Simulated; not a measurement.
# SrLaAlO₄: infrared lines

SrLaAlO₄ in the tetragonal space group I4mm, with a = 3.753 Å and c = 12.414 Å. The modes were computed with PBEsol by linear response (a plane-wave cutoff of 420 eV and 8 × 8 × 8 k-points), at the computed lattice constants. Each line is drawn with a width of 6 cm⁻¹, chosen for the plot; the lines are those of transverse modes, and the longitudinal ones of polar modes lie higher.

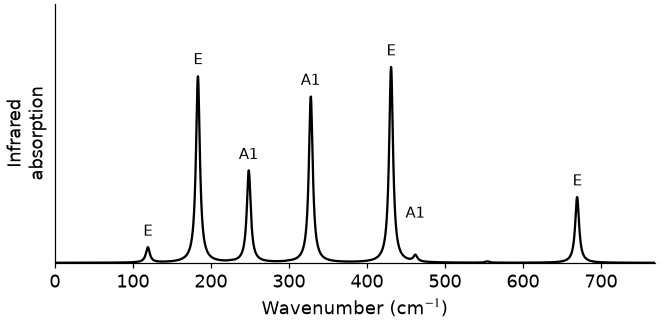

The primitive cell has seven atoms, so there are 18 optical modes at the zone centre; they fall on 12 frequencies. In the infrared spectrum the E mode at 431.0 cm⁻¹ is the strongest.

| frequency (cm⁻¹) | modes | symmetry | infrared (strongest = 100) |
| --- | --- | --- | --- |
| 119.2 | 2 | E | 7.8 |
| 183.4 | 2 | E | 95 |
| 224.8 | 1 | A1 | 0.1 |
| 248.6 | 1 | A1 | 47 |
| 286.9 | 2 | E | 0 |
| 300.1 | 2 | E | 0.1 |
| 328.1 | 1 | A1 | 85 |
| 343.7 | 1 | B1 | 0 |
| 431.0 | 2 | E | 100 |
| 462.2 | 1 | A1 | 3.2 |
| 554.3 | 1 | A1 | 0.7 |
| 669.5 | 2 | E | 34 |

The structure is taken as given: this run doesn't tell whether it is the form that the compound takes at room conditions.

The run (DFPT phonons, PBEsol, SrLaAlO4, 7 atoms, k-mesh 8×8×8, cutoff 420 eV) took 3.3 min on 4 threads of AMD EPYC 9R45 (Zen 5), shared host.
